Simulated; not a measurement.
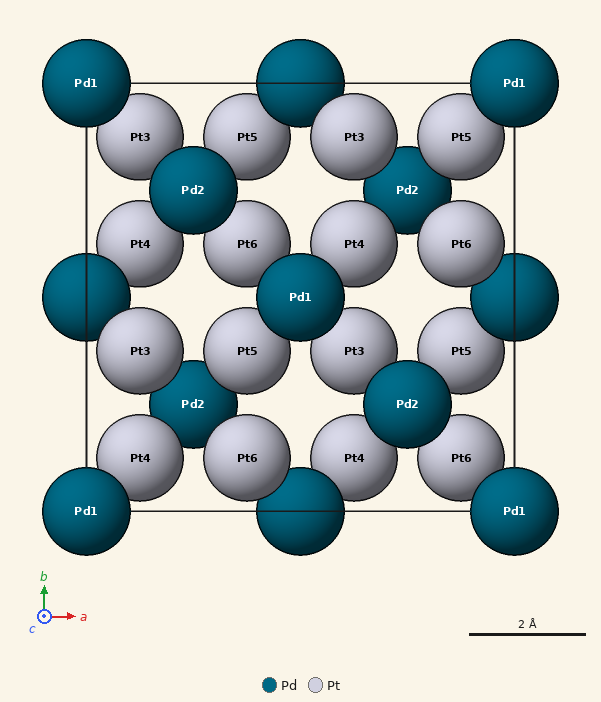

Figure 1. The structure as given in the input (spheres-only view of the cell 4 times as large as that of the calculation, set on its symmetry axes, along the c axis; atoms are numbered from 1 in the order of the input).

## Run report: PdPt2, single-point calculation

PdPt2 (6 atoms in the cell), computed with DFT PBE, scalar-relativistic, plane waves, PAW, spin-polarised.

The structure was made by a generator, so it may or may not be a known phase. Figures and captions count atoms from 1; the log counts them from 0 in places.

## Input file
```yaml
crystal:
  lattice:
    - [0.0, 3.6959252137, 3.6959252137]
    - [3.6959252137, 0.0, 3.6959252137]
    - [3.6959252137, 3.6959252137, 0.0]
  atoms:
    - { symbol: Pd, position: [0.0, 0.0, 0.0], spin: 1.0 }
    - { symbol: Pd, position: [0.25, 0.25, 0.25], spin: 1.0 }
    - { symbol: Pt, position: [0.125, 0.625, 0.625] }
    - { symbol: Pt, position: [0.625, 0.625, 0.625] }
    - { symbol: Pt, position: [0.625, 0.625, 0.125] }
    - { symbol: Pt, position: [0.625, 0.125, 0.625] }
basis:
  ecutwfc: 420
kpoints:
  mp_grid: { grid: [4, 4, 4] }
hamiltonian:
  xc: pbe
scf:
  occupations: { method: gaussian, width: 0.1 }
  lower_state_search: "off"
output:
  forces: true
  stress: true
  eigenvalues: true
  populations: true
magnetization:
  spin_polarized: true
```

Launch command:
```bash
dft run input.yaml --threads 1 --pin off --max-ram 2560MiB --backend cpu --events-out ev --progress --plain --runs-dir out
```

## Log
```
Engine: dft, x86_64-unknown-linux-gnu
Pseudopotentials: kind: paw
Pseudopotential: Pd, paw, valence charge 18, recommended cutoff 420 eV (normal), Pd.paw
Pseudopotential: Pt, paw, valence charge 18, recommended cutoff 420 eV (normal), Pt.paw
Functional definition: PBE
  parameter kappa = 0.804
  parameter beta = 0.06672455060314922
  exchange = pbe_x(kappa = kappa, mu = beta*pi^2/3)
  correlation = pbe_c(beta = beta)
Crystal: 6 atoms, lattice volume = 100.972 Å³
Basis set: ecut = 420 eV, 1989 PW (Γ), exchange–correlation on 72×72×72 points (8 copies of the dense FFT grid, shifted against one another)
Bands: 66, of which v1, the nominal top of the filled ones, is band 54 counted from 1 (53 counted from 0)
Symmetry: 48 space group operations
Space group: Fd-3m (ITA 227), of the structure as read, at distance tolerance 4.7e-5 Å
Magnetic group: BNS 227.128 (UNI 1630), of the structure as read, at distance tolerance 4.7e-5 Å
k-points: 8 of 64
Non-local potential: Pd, projectors of the file, l = 0: 2, l = 1: 2, l = 2: 2, l = 3: 1
Non-local potential: Pt, projectors of the file, l = 0: 3, l = 1: 2, l = 2: 2, l = 3: 1
PAW form: soft (Blöchl's): semilocal exchange-correlation on the pseudo side does not see the compensation charge
PAW one-centre angular grid: Pd, 590 points (default); XC on 64 Gauss nodes
PAW one-centre angular grid: Pt, 590 points (default); XC on 64 Gauss nodes
Initial density: superposition of atomic densities (chi_scale 0.1, normalization cell)
Starting moments: Σ|m| = 2 μB on 2 of 6 sites
Initial wavefunctions: pseudopotential atomic-orbital guess
Functional: x = pbe(κ = 0.804, μ = 0.2195149727645171), c = pbe(β = 0.06672455060314922)
SCF iter   1: F=—  HF=-64042.515304 eV  |F-HF|=—  |Δ(HF+E_count)|=         —  Δρ=9.87e-2 (↑8.19e-2 ↓9.87e-2)  dr2=5.86e1  dr2_m=1.40e-1  M=3.166 μB ∫|m|=3.191 μB  β_m=1.00  ethr=3.10e-3  ⟨swp⟩=5.3  Hψ=3505  notcnv=0  defer=22
preconditioner: auto → Kerker (q_TF=auto, 2.759 Å⁻¹)  [metal: Δε(μ)=0.015 eV  Ē_g=8.357 eV  σ=0.100 eV  W_gap=0.09  n_scr=26 (ndim 8)  ℏωp=28.6 eV  f_vac=0.000  D(μ)=11.11/eV (n_scr^D=168)]
spin=Collinear: Kerker preconditioning applied to the charge; magnetization (m = ρ↑ − ρ↓) channel mixes plain (no charge-response kernel on spin).
SCF iter   2: F=—  HF=-64037.308800 eV  |F-HF|=—  |Δ(HF+E_count)|=    5.21e0  Δρ=5.05e-2 (↑4.46e-2 ↓5.05e-2)  dr2=5.08e0  dr2_m=8.56e-1  M=1.379 μB ∫|m|=1.450 μB  β_m=0.30  ethr=3.10e-3  ⟨swp⟩=2.9  Hψ=1992  notcnv=0  defer=70
preconditioner: auto → Resta (q_TF=auto, 2.759 Å⁻¹)  ε∞=12.7  [insulator: Δε(μ)=0.140 eV  Ē_g=8.351 eV  σ=0.100 eV  W_gap=0.66  n_scr=26 (ndim 8)  ℏωp=28.6 eV  f_vac=0.000  D(μ)=5.22/eV (n_scr^D=58)  ε∞_Penn≈12.7]
spin=Collinear: Resta preconditioning applied to the charge; magnetization (m = ρ↑ − ρ↓) channel mixes plain (no charge-response kernel on spin).
SCF iter   3: F=—  HF=-64036.708681 eV  |F-HF|=—  |Δ(HF+E_count)|=   6.00e-1  Δρ=3.39e-2 (↑3.39e-2 ↓2.72e-2)  dr2=1.56e0  dr2_m=4.39e-1  M=1.267 μB ∫|m|=1.348 μB  β_m=0.30  ethr=3.10e-3  ⟨swp⟩=2.0  Hψ=1301  notcnv=0  defer=90
SCF iter   4: F=—  HF=-64036.378440 eV  |F-HF|=—  |Δ(HF+E_count)|=   3.30e-1  Δρ=2.20e-2 (↑2.20e-2 ↓1.56e-2)  dr2=3.87e-1  dr2_m=2.80e-1  M=1.136 μB ∫|m|=1.228 μB  β_m=0.30  ethr=1.44e-3  ⟨swp⟩=2.2  Hψ=1534  notcnv=0  defer=92
SCF iter   5: F=—  HF=-64036.438042 eV  |F-HF|=—  |Δ(HF+E_count)|=   5.96e-2  Δρ=2.36e-2 (↑1.22e-2 ↓2.36e-2)  dr2=3.30e-1  dr2_m=2.69e-1  M=0.794 μB ∫|m|=0.867 μB  β_m=0.30  ethr=3.59e-4  ⟨swp⟩=1.8  Hψ=1257  notcnv=0  defer=90
SCF iter   6: F=—  HF=-64036.454823 eV  |F-HF|=—  |Δ(HF+E_count)|=   1.68e-2  Δρ=1.41e-2 (↑1.19e-2 ↓1.41e-2)  dr2=1.86e-2  dr2_m=1.55e-1  M=0.736 μB ∫|m|=0.805 μB  β_m=0.30  ethr=3.05e-4  ⟨swp⟩=1.9  Hψ=1116  notcnv=0  defer=90
SCF iter   7: F=—  HF=-64036.476526 eV  |F-HF|=—  |Δ(HF+E_count)|=   2.17e-2  Δρ=1.07e-2 (↑1.01e-2 ↓1.07e-2)  dr2=1.70e-3  dr2_m=9.98e-2  M=0.651 μB ∫|m|=0.713 μB  β_m=0.30  ethr=1.72e-5  ⟨swp⟩=1.4  Hψ=1046  notcnv=0  defer=90
Mixer restart at iter 7: flushing history
spin-set hold released at iteration 7 (site moments contracting): the magnetisation degrees of freedom join the quasi-Newton model from the next iteration; the mixer history was flushed
SCF iter   8: F=—  HF=-64036.491728 eV  |F-HF|=—  |Δ(HF+E_count)|=   1.52e-2  Δρ=8.69e-3 (↑8.38e-3 ↓8.69e-3)  dr2=8.29e-4  dr2_m=6.72e-2  M=0.565 μB ∫|m|=0.621 μB  β_m=0.48  ethr=1.57e-6  ⟨swp⟩=1.9  Hψ=1237  notcnv=0  defer=90
SCF iter   9: F=—  HF=-64036.521490 eV  |F-HF|=—  |Δ(HF+E_count)|=   2.98e-2  Δρ=2.94e-3 (↑2.48e-3 ↓2.94e-3)  dr2=1.25e-3  dr2_m=6.70e-3  M=0.242 μB ∫|m|=0.270 μB  β_m=0.75  ethr=7.68e-7  ⟨swp⟩=2.6  Hψ=1859  notcnv=0  defer=90
SCF iter  10: F=—  HF=-64036.525335 eV  |F-HF|=—  |Δ(HF+E_count)|=   3.84e-3  Δρ=1.11e-3 (↑8.78e-4 ↓1.11e-3)  dr2=3.96e-3  dr2_m=4.33e-4  M=0.085 μB ∫|m|=0.095 μB  β_m=0.85  ethr=7.68e-7  ⟨swp⟩=2.1  Hψ=1682  notcnv=0  defer=90
SCF iter  11: F=—  HF=-64036.525290 eV  |F-HF|=—  |Δ(HF+E_count)|=   4.56e-5  Δρ=5.37e-4 (↑5.37e-4 ↓4.68e-4)  dr2=1.56e-4  dr2_m=2.12e-4  M=0.056 μB ∫|m|=0.062 μB  β_m=0.93  ethr=7.68e-7  ⟨swp⟩=2.0  Hψ=1337  notcnv=0  defer=90
SCF iter  12: F=—  HF=-64036.525473 eV  |F-HF|=—  |Δ(HF+E_count)|=   1.83e-4  Δρ=1.73e-4 (↑1.73e-4 ↓1.11e-4)  dr2=7.72e-5  dr2_m=9.97e-6  M=0.012 μB ∫|m|=0.013 μB  β_m=0.96  ethr=1.45e-7  ⟨swp⟩=2.0  Hψ=1420  notcnv=0  defer=90
SCF iter  13: F=—  HF=-64036.525486 eV  |F-HF|=—  |Δ(HF+E_count)|=   1.24e-5  Δρ=3.27e-5 (↑3.27e-5 ↓2.56e-5)  dr2=4.85e-6  dr2_m=1.89e-7  M=0.001 μB ∫|m|=0.002 μB  β_m=0.98  ethr=7.15e-8  ⟨swp⟩=1.3  Hψ=988  notcnv=0  defer=90
iter 14 did not close the SCF: its close was put off for a magnetic moment that had not settled (scf_convergence_deferred on its scf_iter line)
SCF iter  14: F=-64036.525485 eV  HF=-64036.525485 eV  |F-HF|=1.94e-8  |Δ(HF+E_count)|=   1.44e-7  Δρ=3.70e-6 (↑3.70e-6 ↓3.59e-6)  dr2=2.56e-8  dr2_m=5.06e-9  M=0.000 μB ∫|m|=0.000 μB  β_m=0.92  ethr=9.26e-11  ⟨swp⟩=8.4  Hψ=4374  notcnv=0
iter 15 did not close the SCF: its close was put off for a magnetic moment that had not settled (scf_convergence_deferred on its scf_iter line)
SCF iter  15: F=-64036.525485 eV  HF=-64036.525485 eV  |F-HF|=2.62e-10  |Δ(HF+E_count)|=  3.49e-10  Δρ=7.82e-7 (↑5.33e-7 ↓7.82e-7)  dr2=2.04e-10  dr2_m=3.03e-10  M=0.000 μB ∫|m|=0.000 μB  β_m=0.96  ethr=2.37e-11  ⟨swp⟩=1.9  Hψ=2793  notcnv=0
SCF iter  16: F=-64036.525485 eV  HF=-64036.525485 eV  |F-HF|=8.00e-11  |Δ(HF+E_count)|=  3.86e-10  Δρ=1.34e-7 (↑1.34e-7 ↓1.21e-7)  dr2=1.10e-10  dr2_m=3.49e-12  M=-0.000 μB ∫|m|=0.000 μB  ethr=1.00e-12  ⟨swp⟩=1.0  Hψ=2810  notcnv=0
WARN: the starting moments were not kept: the SCF closed with an absolute magnetisation of 5.4e-6 μB, where they sum to 2 μB in size (2 sites). That is at most 0.1 of that sum. Measured as dr2_m measures the in/out step, that magnetisation stands 2.8e-12 eV from none, at or under the dr2_threshold of 1.0e-7 eV: it is no larger than a step whose dr2_m would equal this threshold. The system may hold no moment; this SCF shows only that its start led to no more than that. To try another start: raise the starting moments (crystal.atoms[].spin, magnetization.per_species, magnetization.initial_magnetization, or on a non-collinear deck that types none of these the spinor_matrix: blocks that start its atoms; where the total moment is fixed, keep their sum and leave initial_magnetization as it is; typed ones take the place of any that the run laid by itself, positive ones on a crystal's lanthanoids without a Hubbard term where scf.initial_density.shell_occupations: [] is typed) or, if the notice of its spin-set hold's release reads "site moments contracting" or "site moments show no strong build", lengthen the hold (scf.mixing.spin_hold: { on: { confirm: 4 } }). Each may lead to a state that holds a moment. A second SCF, from the converged charge density, with the starting moments and any scf.initial_density.shell_occupations laid on it anew, would have followed, and was not run: the deck does not ask for one (magnetization.retry_lost_moments is false, the default). To let it run, set magnetization.retry_lost_moments: true and run the deck again, where that key's refused combinations let it; where memory then withholds it, that run's warning says so.
SCF 1 converged in 16 iterations: F = -64036.525485 eV  dr2 = 1.10e-10
  greatest PAW one-centre occupation: 1.000 electrons in one spin orbital (limit 2), on the Pt atom at site 5 (counted from 0), in its partial waves of l = 0
```

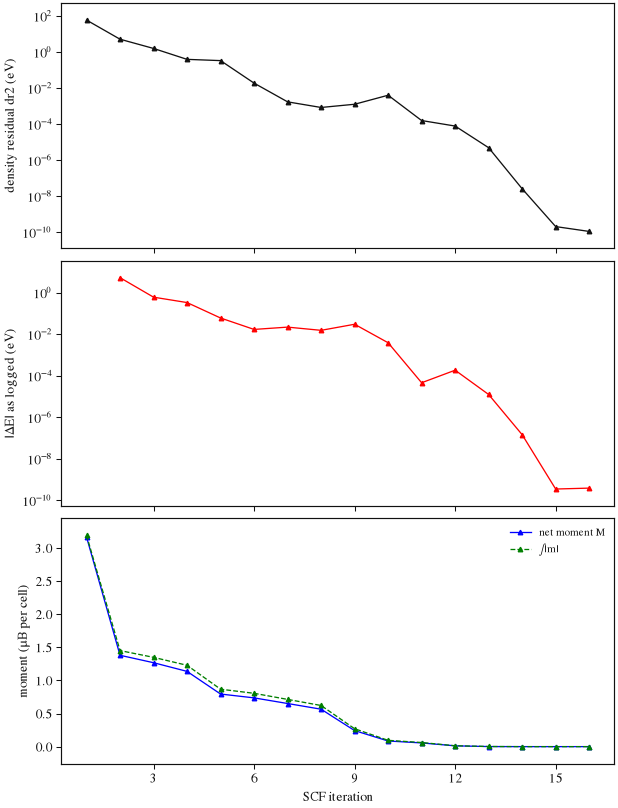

Figure 2. Convergence of the self-consistent field: density residual dr2, size of the energy change and magnetic moment against the SCF iteration. The residual comes down, with one marked jump up, by a factor of about 3, at step 10. The net moment goes from 3.2 to 0.0 μB per cell, and ∫|m| falls to zero.

```
SCF converged after 16 iterations
Magnetization: -0.0000 μB (54.0000 up, 54.0000 down)
Absolute magnetization: 0.0000 μB (∫|ρ↑−ρ↓|, with the PAW one-centre terms)
Spin contamination: 0.0000 ħ² per cell (⟨S²⟩ above its minimum at these occupations)
Per-site moments (μB) at R_I (Å): [(-9.313905238815653e-7, 1.2641059599152529), (-9.313905241950964e-7, 1.2641059599152529), (-6.562818292677309e-7, 1.078033184813314), (-6.562818289598318e-7, 1.078033184813314), (-6.562818291047209e-7, 1.078033184813314), (-6.56281828622355e-7, 1.078033184813314)]
Free energy (F): -64036.525485 eV
Harris-Foulkes:  -64036.525485 eV  (|F-HF|=8.00e-11)
Internal energy: -64036.482195 eV  (E = F + TS)
E sigma→0 (E₀):  -64036.503840 eV
Entropy (-TS):   -0.043291 eV (-7.215 meV/atom)
Fermi energy:    19.054883 eV
--- Per-component energies (eV) ---
  E_band       = -1087.854317
  E_kinetic    = 3575.268161
  E_local      = -10636.646626  (includes V_loc(G=0)·N_el)
  E_nonlocal   = 1238.095400
  E_hartree    = 4090.910752
  E_xc         = -1381.017617
  E_vxc        = -1629.741532  (∫ρ·V_xc dr)
  E_paw        = -45319.003298  (= ΣΔE_a)
  E_vpaw       = -1816.652636  (= ΣTr[D̂ρ^β])
  E_aug_tail   = 0.001217  (compensation charges beyond the density's cutoff)
  E_ewald      = -15604.090184
  E_smearing   = -0.043291  (= −TS)
  E_closure    = -0.000000  (closes the sum)
  Σ components = -64036.525485   (vs F -64036.525485, Δ=0.00e0)
--- Forces (eV/Å), atoms counted from 1 ---
  atom   1  Pd    -0.00000000    -0.00000000    -0.00000000
  atom   2  Pd     0.00000000    -0.00000000    -0.00000000
  atom   3  Pt     0.00000000     0.00000000    -0.00000000
  atom   4  Pt     0.00000000     0.00000000    -0.00000000
  atom   5  Pt     0.00000000     0.00000000    -0.00000000
  atom   6  Pt     0.00000000    -0.00000000     0.00000000
  max |Σ_I F_I| component: 3.47e-18 eV/Å
--- Stress (GPa, compression-positive) ---
        0.306693       0.000000       0.000000
        0.000000       0.306693       0.000000
       -0.000000      -0.000000       0.306693
  P = ⅓ Tr σ = 0.3067 GPa (3.067 kbar)
--- Band table (eV; the first three rows and the last of 16) ---
  k-point 0 ↑: bands = ["-79.2274", "-79.1749", "-79.1749", "-79.1749", "-64.5020", "-64.4980", "-34.1881", "-33.6645", "-33.6645", "-33.6645", "-33.3912", "-33.3912", "-33.2348", "-33.2348", "-33.2348", "-33.1371", "-33.1371", "-33.1371", "-30.2482", "-30.2482", "-30.2482", "-30.2261", "-30.2261", "-30.2261", "9.7038", "12.2980", "12.8117", "12.8117", "12.8117", "14.1264", "14.1264", "14.5140", "14.5140", "14.5140", "16.4662", "16.4662", "16.8421", "16.8421", "16.8421", "17.0539", "17.0539", "17.0539", "17.1856", "17.1856", "17.9165", "17.9165", "17.9165", "18.5057", "18.5057", "18.5057", "18.9939", "18.9939", "20.0783", "20.3971", "20.3971", "20.3971", "22.2850", "22.2850", "22.2850", "25.0131", "25.2738", "26.2984", "26.2984", "26.3770", "26.3770", "26.3770"]
  k-point 1 ↑: bands = ["-79.2219", "-79.1804", "-79.1749", "-79.1749", "-64.5015", "-64.4984", "-34.1233", "-33.6771", "-33.6427", "-33.6427", "-33.3745", "-33.3745", "-33.2924", "-33.2465", "-33.2465", "-33.1656", "-33.1656", "-33.1370", "-30.2485", "-30.2485", "-30.2467", "-30.2280", "-30.2256", "-30.2256", "10.2741", "12.7597", "13.0224", "13.1429", "13.1429", "14.2722", "14.3657", "14.3657", "14.7666", "14.7666", "16.2443", "16.2999", "16.2999", "16.5463", "16.5463", "16.9141", "16.9421", "16.9421", "17.1984", "17.1984", "17.3415", "17.8773", "18.0990", "18.0990", "18.4362", "18.4362", "18.6822", "18.6822", "19.2341", "19.2341", "19.4709", "20.3968", "21.0015", "22.7399", "22.7399", "25.0814", "25.1193", "25.1193", "25.8844", "27.1478", "27.1478", "29.3227"]
  k-point 2 ↑: bands = ["-79.2143", "-79.1881", "-79.1749", "-79.1749", "-64.5010", "-64.4990", "-34.0418", "-33.7015", "-33.6199", "-33.6199", "-33.3548", "-33.3332", "-33.3332", "-33.2887", "-33.2887", "-33.1892", "-33.1892", "-33.1370", "-30.2489", "-30.2489", "-30.2462", "-30.2290", "-30.2252", "-30.2252", "11.0039", "13.4815", "13.4815", "13.5521", "13.7831", "13.8488", "14.9495", "14.9495", "15.1201", "15.2439", "15.4436", "15.4436", "15.4481", "15.4481", "16.0312", "16.0312", "17.2083", "17.2083", "17.3810", "17.3810", "17.4454", "17.4454", "17.8387", "17.8623", "18.0764", "18.0888", "18.0888", "18.6748", "18.6748", "18.9169", "18.9169", "20.3965", "20.9438", "22.3531", "22.3531", "24.9500", "24.9500", "25.0975", "27.1571", "29.4074", "29.4074", "29.6329"]
  k-point 7 ↓: bands = ["-79.2012", "-79.2012", "-79.1749", "-79.1749", "-64.5000", "-64.5000", "-33.8819", "-33.8819", "-33.5706", "-33.5706", "-33.3660", "-33.3660", "-33.3086", "-33.3086", "-33.2308", "-33.2308", "-33.1936", "-33.1936", "-30.2507", "-30.2507", "-30.2371", "-30.2371", "-30.2238", "-30.2238", "12.4801", "12.4801", "13.9301", "13.9301", "14.4388", "14.4388", "14.4680", "14.4680", "15.0397", "15.0397", "15.2813", "15.2813", "15.8568", "15.8568", "15.9859", "15.9859", "16.4818", "16.4818", "17.0610", "17.0610", "17.7176", "17.7176", "17.7812", "17.7812", "18.2440", "18.2440", "18.5324", "18.5324", "18.5782", "18.5782", "19.0731", "19.0731", "19.6826", "19.6826", "24.6870", "24.6870", "25.3962", "25.3962", "29.6789", "29.6789", "30.8355", "30.8355"]
--- Löwdin populations: 6 sites ---
  site symbol       q [e]    m [muB]
     0     Pd     17.3526    -0.0000
     1     Pd     17.3526    -0.0000
     2     Pt     18.0846    -0.0000
     3     Pt     18.0846    -0.0000
     4     Pt     18.0846    -0.0000
     5     Pt     18.0846    -0.0000
  spilling = 0.008856 (of n_electrons = 108.000000)
```

## File populations.tsv
```
# site	symbol	l	j	q_up	q_dn
# orbitals = lowdin
# n_electrons = 108.000000
# spilling = 0.008856
0	Pd	0_4S	-	0.999411	0.999411
0	Pd	1_4P	-	2.999337	2.999337
0	Pd	2_4D	-	4.677567	4.677567
1	Pd	0_4S	-	0.999411	0.999411
1	Pd	1_4P	-	2.999337	2.999337
1	Pd	2_4D	-	4.677567	4.677567
2	Pt	0_5S	-	0.992822	0.992822
2	Pt	0_6S	-	0.562272	0.562272
2	Pt	1_5P	-	2.998359	2.998359
2	Pt	2_5D	-	4.488831	4.488832
3	Pt	0_5S	-	0.992822	0.992822
3	Pt	0_6S	-	0.562272	0.562272
3	Pt	1_5P	-	2.998359	2.998359
3	Pt	2_5D	-	4.488831	4.488832
4	Pt	0_5S	-	0.992822	0.992822
4	Pt	0_6S	-	0.562272	0.562272
4	Pt	1_5P	-	2.998359	2.998359
4	Pt	2_5D	-	4.488831	4.488832
5	Pt	0_5S	-	0.992822	0.992822
5	Pt	0_6S	-	0.562272	0.562272
5	Pt	1_5P	-	2.998359	2.998359
5	Pt	2_5D	-	4.488831	4.488832
```

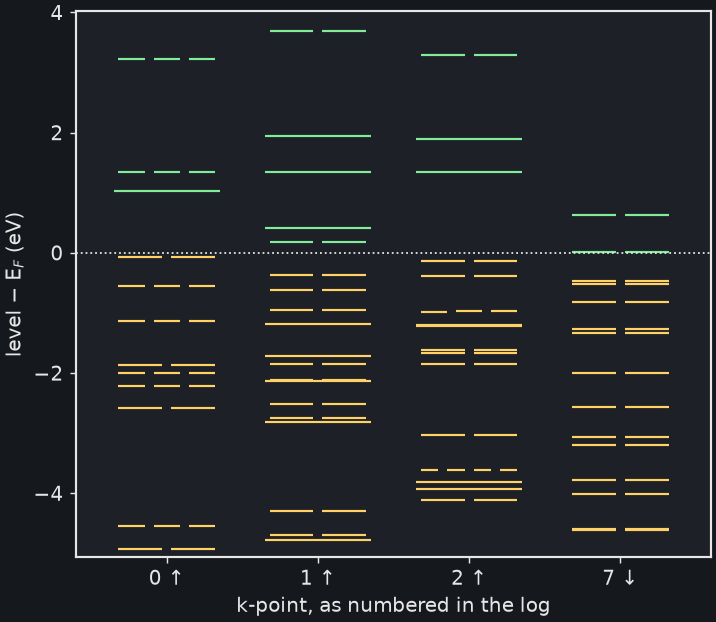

Figure 3. Kohn–Sham levels near the Fermi level (dotted) at the few k-points that the log prints; levels within 0.02 eV of each other stand side by side. The system is metallic on the full mesh.

## Key numbers

- outcome: converged
- space group (tolerance 0.01 Å): Fd-3m (227)
- electrons treated: 108
- free energy: −64036.5255 eV
- Fermi energy: 19.055 eV
- gap on the k-point mesh: none (metallic)
- net moment of the cell: 0.00 μB
- integrated absolute moment: 0.00 μB
- pressure: 0.31 GPa
- largest force (length of the vector): under 0.001 eV/Å
- hardware: 1 thread of AMD EPYC (Zen 3), 189 GiB of memory available, shared host
- wall time: 24 s
- peak memory: 0.45 GiB

The program warns: some starting moments were not kept. Spin–orbit coupling is left out, which matters for Pt.
